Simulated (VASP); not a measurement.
# Magnetic order in a calculation of MnSbSe₂I

MnSbSe₂I in the monoclinic space group C2/m. Collinear spins, PBEsol in VASP. Arrows show the moments; their direction in space is only a way to draw them. Other atoms are drawn small. Thin lines mark a cell that repeats in the calculation.

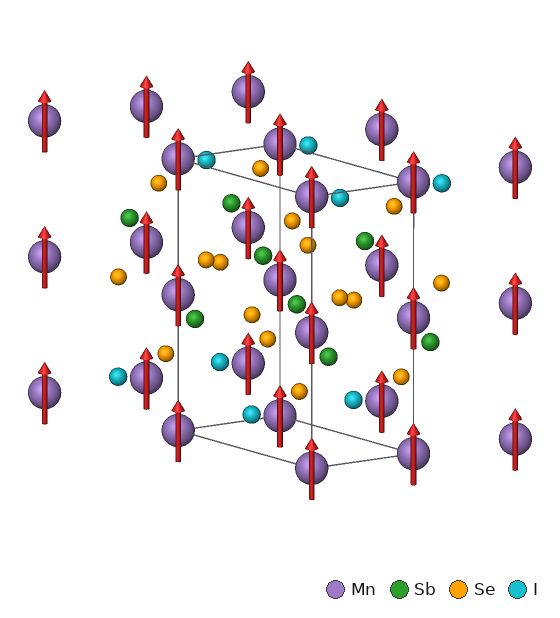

The Mn atoms carry 4.29 μB each, as VASP attributes them to the atoms. All Mn moments point the same way: the order is ferromagnetic. Without a Hubbard U, PBEsol tends to make the moments of such a compound too small and may leave it a metal where the real one insulates. One run doesn't tell whether another order has a lower energy.

The run (VASP, SCF, PBEsol, spin-polarised, MnSbSe2I, 10 atoms, k-mesh 5×5×2, cutoff 350 eV) took 2.6 min on 2 MPI ranks of AMD EPYC 7R43 (Zen 3), shared host.
